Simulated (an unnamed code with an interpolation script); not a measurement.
# What G₀W₀ does to the density of states of PbI₂

PbI₂, hexagonal, space group P6₃mc (No. 186), with a = 4.557 Å and c = 13.958 Å. LDA levels and G₀W₀ quasiparticle levels, both computed with an electronic-structure code and interpolated to a dense mesh through Wannier functions; each level is drawn as a Gaussian (σ = 0.35 eV), and only the bands next to the gap are shown, the empty ones as far up as the interpolation can be trusted.

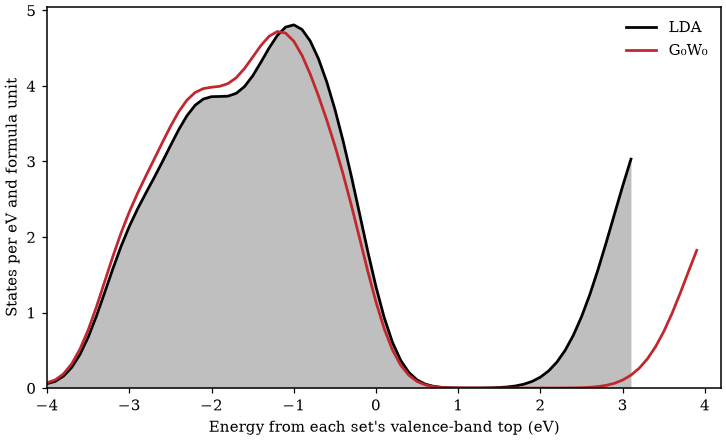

The quasiparticle correction widens the gap from 2.04 to 3.11 eV. The filled bands in the plot are 3.33 eV wide in LDA and 3.35 eV in G₀W₀. Spin–orbit coupling is left out. It splits the 6p states of Pb by over 1 eV, which narrows such gaps, often by several tenths of an eV. With larger bases and denser meshes the G₀W₀ gap would still shift a little. It also depends on the LDA levels that it starts from. PbI₂ normally takes another structure (P3̄m1).

Measured cost of this study's runs, whether or not they are used above (LDA, PbI2, 6 atoms, k-mesh 6×6×2, cutoff 420 eV), all on 1 × NVIDIA H100 80GB HBM3 (shared by up to 6 runs) with 3 threads of AMD EPYC 7R13 (Zen 3), shared host:

| run | empty bands | screening cutoff | frequencies | wall time |
| --- | --- | --- | --- | --- |
| SCF and Wannier overlaps | – | – | – | 60 s |
| G0W0 | 1047 | 150 eV | contour deformation | 24 min |
